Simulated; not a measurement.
# Magnetic state of Ni4N from several starts, part 2 of 2

Wanted: the moments of Ni4N and the energy of each order that was tried.

Plane-wave spin-polarised DFT; first run at PBEsol; each input names its own settings.

So far, largest site moment (μB): step 2 (start 1: ferro ++++) 0.663; step 3 (start moments [1.0, 1.0, -1.0, -1.0, 0.0] μB, initial order …) 0.663.

## Step 4: Order 3, typed as antiferro q=(1/2,1/2,1/2) +−+−+−+− (continued)

Level of this step: PBEsol; plane-wave spin-polarised DFT, collinear, PAW, self-consistent single point; PAW set soft_1.

Site moment by atom:

| atom | site moment (μB) |
| --- | --- |
| Ni1 | 0.337 |
| Ni2 | -0.337 |
| Ni3 | 0.000 |
| Ni4 | 0.000 |
| Ni5 | 0.000 |
| Ni6 | 0.000 |
| Ni7 | 0.000 |
| Ni8 | 0.000 |
| N9 | 0.000 |
| N10 | 0.000 |

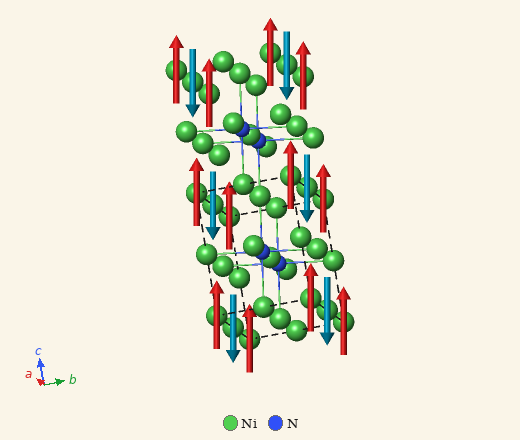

Site moment as arrows, the longest 0.337 μB. Up and down stand for the sign. Arrows give size and sign along the axis of quantisation, drawn up and down the page. The two directions have two colours. Bonds to atoms that aren't drawn are left out. 1×1×2 cells are drawn. Some periodic images of atoms are drawn too.

The run ends antiferromagnetic, with moments up to 0.337 μB; some typed moments fell under 0.15 μB, 4.14 meV an atom above the first run in free energy.

## Step 5: Start 4: antiferro q=(0,0,1/2) +−−++−−+

The density is converged from the given moments; the state reached depends on that start.

This order needs a doubled cell of 10 atoms.

This run holds the same structure in another cell (a 7.430 → 3.715 Å, b 5.254 → 3.715 Å, c 5.254 → 7.430 Å, α 60.0 → 90.0°, β 45.0 → 90.0°, γ 45.0 → 90.0°).

input.yaml

```yaml
crystal:
  lattice:
    - [3.715139, 0.0, 0.0]
    - [0.0, 3.715139, 0.0]
    - [0.0, 0.0, 7.430278]
  atoms:
    - { symbol: Ni, position: [0.0, 0.0, 0.0], spin: 1.0 }
    - { symbol: Ni, position: [0.0, 0.0, 0.5], spin: -1.0 }
    - { symbol: Ni, position: [0.5, 0.5, 0.0], spin: -1.0 }
    - { symbol: Ni, position: [0.5, 0.5, 0.5], spin: 1.0 }
    - { symbol: Ni, position: [0.5, 0.0, 0.25], spin: 1.0 }
    - { symbol: Ni, position: [0.5, 0.0, 0.75], spin: -1.0 }
    - { symbol: Ni, position: [0.0, 0.5, 0.25], spin: -1.0 }
    - { symbol: Ni, position: [0.0, 0.5, 0.75], spin: 1.0 }
    - { symbol: "N", position: [0.5, 0.5, 0.25] }
    - { symbol: "N", position: [0.5, 0.5, 0.75] }
magnetization:
  spin_polarized: true
kpoints:
  mp_grid: { grid: [10, 10, 5] }
hamiltonian:
  xc: pbesol
  pseudopotentials: { kind: paw, paw: { folder: soft_1 }, xc_functional: pbe }
scf:
  occupations: { method: fermi_dirac, width: 0.1 }
  lower_state_search: "off"
checkpoint:
  write: ground.run
  compress: false
  write_wavefunctions: false
  write_every: 100000
```

Launch:

```bash
$ dft run input.yaml --threads 4 --pin off --max-ram 8192MiB --backend cpu --events-out ev --progress --plain --runs-dir out
```

Numbers of over 12 decimals in the logs are rounded to 6 here.

Output:

```text
[...]
Crystal: 10 atoms, lattice volume = 102.555 Å³
Basis set: ecut = 420 eV, 2041 PW (Γ)
Bands: 98, of which v1, the nominal top of the filled ones, is band 77 counted from 1 (76 counted from 0)
Symmetry: 8 space group operations
[...]
k-points: 63 of 500 (time reversal used)
[...]
Starting moments: Σ|m| = 8 μB on 8 of 10 sites
[...]
Free energy (F): -47196.487238 eV
[...]
Internal energy: -47195.921814 eV  (E = F + TS)
E sigma→0 (E₀):  -47196.204526 eV
Entropy (-TS):   -0.565424 eV (-56.542 meV/atom)
Fermi energy:    16.390785 eV
[...]
[key lines of the parts left out:]
SCF converged after 29 iterations
Magnetization: 0.0000 μB (77.0000 up, 77.0000 down)
```

Elapsed: 38 s, on 4 threads of Arm Neoverse V2, shared host; peak memory 0.98 GiB; 2.5 min of CPU time.

The run ends antiferromagnetic, with moments up to 0.390 μB; some typed moments fell under 0.15 μB, 3.92 meV an atom above the first run in free energy.

## Step 6: Run 5 (antiferro q=(0,0,1/2) +−+−+−−+)

A self-consistent run from these starting moments shows which magnetic state they lead to.

This order needs a doubled cell of 10 atoms.

Edit input.yaml of step 5 so:

```diff
@@ -8,4 +8,4 @@
     - { symbol: Ni, position: [0.0, 0.0, 0.5], spin: -1.0 }
-    - { symbol: Ni, position: [0.5, 0.5, 0.0], spin: -1.0 }
-    - { symbol: Ni, position: [0.5, 0.5, 0.5], spin: 1.0 }
+    - { symbol: Ni, position: [0.5, 0.5, 0.0], spin: 1.0 }
+    - { symbol: Ni, position: [0.5, 0.5, 0.5], spin: -1.0 }
     - { symbol: Ni, position: [0.5, 0.0, 0.25], spin: 1.0 }
```

Output:

```text
[...]
Crystal: 10 atoms, lattice volume = 102.555 Å³
Basis set: ecut = 420 eV, 2041 PW (Γ)
Bands: 98, of which v1, the nominal top of the filled ones, is band 77 counted from 1 (76 counted from 0)
Symmetry: 8 space group operations
[...]
k-points: 63 of 500 (time reversal used)
[...]
Starting moments: Σ|m| = 8 μB on 8 of 10 sites
[...]
Free energy (F): -47196.487238 eV
[...]
Internal energy: -47195.921814 eV  (E = F + TS)
E sigma→0 (E₀):  -47196.204526 eV
Entropy (-TS):   -0.565425 eV (-56.542 meV/atom)
Fermi energy:    16.390827 eV
[...]
[key lines of the parts left out:]
SCF converged after 27 iterations
Magnetization: 0.0000 μB (77.0000 up, 77.0000 down)
```

The job ended after 33 s (4 threads; peak memory 0.97 GiB).

The run ends antiferromagnetic, with moments up to 0.390 μB; some typed moments fell under 0.15 μB, 3.92 meV an atom above the first run in free energy.

## Step 7: The states side by side

Lowest of the starts tried; no proof of the ground state; «order kept» is no where a typed moment turned over or fell under 0.15 μB. Ranking, by row:

| typed order | final state | order kept | energy over the lowest (meV an atom) | energy (meV a magnetic atom) | largest moment (μB) | net moment (μB a cell) | atoms |
| --- | --- | --- | --- | --- | --- | --- | --- |
| antiferro ++-- | ferromagnetic | no | 0 | 0 | 0.663 | 1.367 | 5 |
| ferro ++++ | ferromagnetic | yes | 0 | 0 | 0.663 | 1.367 | 5 |
| antiferro q=(0,0,1/2) +--++--+ | antiferromagnetic | no | 3.916 | 4.894 | 0.39 | 0 | 10 |
| antiferro q=(0,0,1/2) +-+-+--+ | antiferromagnetic | no | 3.916 | 4.894 | 0.39 | 0 | 10 |
| antiferro q=(1/2,1/2,1/2) +-+-+-+- | antiferromagnetic | no | 4.138 | 5.173 | 0.337 | 0 | 10 |

## Step 8: Summary of results

```yaml
lowest_state_found: ferromagnetic (typed antiferro ++−−)
largest_site_moment_in_that_state: 0.663 μB
net_moment_a_cell_in_that_state: 1.37 μB
next_state: antiferromagnetic, 4.89 meV a magnetic atom higher
```

**Reading.** Of the runs that finished, the ferromagnetic state from the start «antiferro ++−−» lies lowest, with moments up to 0.663 μB, 4.9 meV a magnetic atom below the next, an antiferromagnetic state. 4 of 5 starts lost or turned typed moments, so their energies belong to the state reached, not the one typed. These are free energies at a smearing of 0.1 eV; extrapolated to zero width the step to the next state is 8.18 meV a magnetic atom.

Caveats: Only free energies at a smearing of 0.1 eV are compared; with states at the Fermi level the differences shift at zero width. Only 3 distinct end states were reached, which is no proof of the ground state: further patterns and wavevectors are not in the ranking. The cell is a computed entry of a database, at its computed volume; whether it is the phase that this substance takes at low temperature was not checked, so the results belong to this structure alone. The program's own search for lower states was off in the run that this rests on.

[Logs and program files are shortened in this print: banners, set-up blocks, solver, clock and traceback lines can be left out without a mark of their own.]

[Logs are printed without paths, hosts, clocks, repeated set-up lines and the standing remarks that a program may print on its own settings, such as how far it seeks lower states.]

[Hosts, paths, dates, database ids (printed as entryN), source tags and the programs' standing remarks are cut or masked in the printed files.]

[Where a cell is said to come from a database of computed structures, the database is the Materials Project.]
